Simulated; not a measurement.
**Geometry relaxation, with input and output: HCl**

The run: geometry relaxation of HCl. Method and program: RKS PBE0-D4/def2-TZVP.

Figures and captions count atoms from 1; the log counts them from 0 in places.

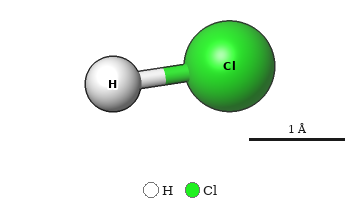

Fig. 1: The input geometry (ball-and-stick view, seen at a tilt). Bond lengths as drawn: Cl–H 1.29 Å.

## Input file
```yaml
crystal:
  periodic: [false, false, false]
  atoms:
    - {symbol: H, position_ang: [-2.329693, -0.105769, 0.487307]}
    - {symbol: Cl, position_ang: [-3.121455, 0.885939, 0.263148]}
basis:
  gaussian: {orbitals: def2-TZVP}
hamiltonian: {xc: pbe0, dispersion: d4}
relax: {f_tol: 0.005, max_steps: 200}
```

Command:
```bash
dft run in.yaml --threads 8 --pin off --events-out ev --progress --plain --max-ram 19148MiB
```

## Output
```
Functional definition: PBE0
  name "PBE0"
  cite "Adamo & Barone, J. Chem. Phys. 110, 6158 (1999) doi:10.1063/1.478522"
  cite "Perdew, Burke & Ernzerhof, Phys. Rev. Lett. 77, 3865 (1996) doi:10.1103/PhysRevLett.77.3865"
  parent pbe
  parameter a = 0.25
  parameter kappa = 0.804
  parameter beta = 0.06672455060314922
  exchange = (1 - a)*pbe_x(kappa = kappa, mu = beta*pi^2/3) + a*exact_x
  correlation = pbe_c(beta = beta)
312 factors; their error is unknown
mean field evaluation 1: about -12535.0576 eV, gradient 9.4e0 eV
mean field evaluation 2: about -12535.1374 eV, gradient 8.7e0 eV
mean field evaluation 4: about -12535.2763 eV, gradient 2.2e-1 eV
mean field evaluation 8: about -12535.3149 eV, gradient 5.8e-4 eV
mean field -12535.31492946 eV, -460.6643269161 hartree, gradient 4.2e-5 eV, S^2 0.000000; 0 other end points of the search recorded, 0 dependent functions left out
the calculation of the forces begins
reference -12535.31494486 eV, -460.6643274818 hartree; 9, 9 occupied and 34, 34 virtual orbitals, 312 factors
relax step   1: F+E_penalty+E_count = -12535.31951506 eV  Δ(F+E_penalty+E_count) = +0.000e0 eV  max|allowed force component| = 2.373e-1 eV/Å  Δτ_max = 0.0000 Å  (20 SCF iters, accepted)
these checks for a lower state are left out or cut short: starts, cluster_reference, orbital_swaps, neighbouring_geometries, increment
312 factors; their error is unknown
mean field evaluation 16: about -12535.3162 eV, gradient 9.5e-6 eV
mean field -12535.31620699 eV, -460.6643738643 hartree, gradient 9.8e-6 eV, S^2 0.000000; 0 other end points of the search recorded, 0 dependent functions left out
the calculation of the forces begins
reference -12535.31622235 eV, -460.6643744290 hartree; 9, 9 occupied and 34, 34 virtual orbitals, 312 factors
relax step   2: F+E_penalty+E_count = -12535.32078801 eV  Δ(F+E_penalty+E_count) = -1.273e-3 eV  max|allowed force component| = 9.688e-2 eV/Å  Δτ_max = 0.0029 Å  (24 SCF iters, accepted)
these checks for a lower state are left out or cut short: starts, cluster_reference, orbital_swaps, neighbouring_geometries, increment
312 factors; their error is unknown
mean field -12535.31645839 eV, -460.6643831032 hartree, gradient 1.0e-5 eV, S^2 0.000000; 0 other end points of the search recorded, 0 dependent functions left out
the calculation of the forces begins
reference -12535.31647374 eV, -460.6643836671 hartree; 9, 9 occupied and 34, 34 virtual orbitals, 312 factors
relax step   3: F+E_penalty+E_count = -12535.32103625 eV  Δ(F+E_penalty+E_count) = -2.482e-4 eV  max|allowed force component| = 1.564e-3 eV/Å  Δτ_max = 0.0020 Å  (25 SCF iters, accepted)
312 factors; their error is unknown
mean field evaluation 32: about -12535.1428 eV, gradient 8.7e0 eV
```

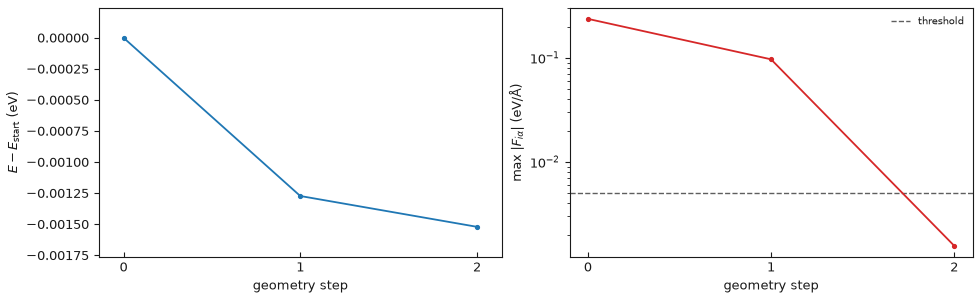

Fig. 2: Progress of the relaxation, step by step (the first geometry is step 0 here and step 1 in the log). Over 2 geometry steps the energy falls by 0.002 eV. The largest force component goes from 0.24 to 0.0016 eV/Å. The largest moves after the best rigid fit, 0.005 Å, are those of H1 and Cl2. Largest moves by element: H 0.005 Å, Cl 0.005 Å. Among the contacts that change: H1–Cl2 1.289 → 1.279 Å. (Atoms are counted from 1 in the order of the input.)

```
mean field -12535.31645839 eV, -460.6643831032 hartree, gradient 1.0e-5 eV, S^2 0.000000; 1 other end points of the search recorded, 0 dependent functions left out
the calculation of the forces begins
reference -12535.31647374 eV, -460.6643836671 hartree; 9, 9 occupied and 34, 34 virtual orbitals, 312 factors
Total energy: -12535.32105160 eV, -460.6645519003 hartree
Atom 0 at    -2.332717    -0.101981     0.486451 Å, force     0.001249    -0.001564     0.000354 eV/Å
Atom 1 at    -3.118431     0.882151     0.264004 Å, force    -0.001249     0.001564    -0.000354 eV/Å
Dipole moment:     0.161345    -0.202090     0.045679 e Å
```

## Trajectory as extended XYZ (Å, eV, eV/Å), 3 frames, from step=1 to step=3
```
2
Properties=species:S:1:pos:R:3:forces:R:3 step=1 energy=-12535.31951
H    -2.3297   -0.1058    0.4873   -0.1894   0.2373  -0.0536
Cl   -3.1215    0.8859    0.2631    0.1894  -0.2373   0.0536
2
Properties=species:S:1:pos:R:3:forces:R:3 step=2 energy=-12535.32079
H    -2.3315   -0.1035    0.4868   -0.0774   0.0969  -0.0219
Cl   -3.1197    0.8837    0.2637    0.0774  -0.0969   0.0219
2
Properties=species:S:1:pos:R:3:forces:R:3 step=3 energy=-12535.32104
H    -2.3327   -0.1020    0.4865    0.0012  -0.0016   0.0004
Cl   -3.1184    0.8822    0.2640   -0.0012   0.0016  -0.0004
```

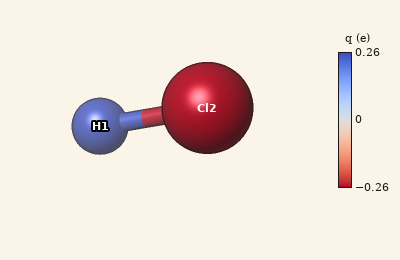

Fig. 3: Mulliken charges, as the colour of each atom (ball-and-stick view, seen at a tilt; atoms are numbered from 1 in the order of the input). By element: H +0.25 and Cl −0.25 e.

## Key numbers

| quantity | value |
| --- | --- |
| outcome | converged |
| total energy | −12535.3211 eV |
| mean-field energy | −12535.3165 eV |
| dispersion energy | −0.0046 eV |
| SCF solution under orbital rotations | stable |
| largest force (length of the vector) at the end | 0.002 eV/Å |
| dipole moment | 1.26 D |
| hardware | 8 threads of Arm Neoverse V2, 23 GiB of memory available, shared host |
| peak memory | 0.57 GiB |

Time and hardware: the PBE0-D4/def2-TZVP relaxation behind this (2 atoms in its input) took 0.4 s (wall time) on 8 threads of Arm Neoverse V2. The machine was shared with other jobs. The program was a development build.
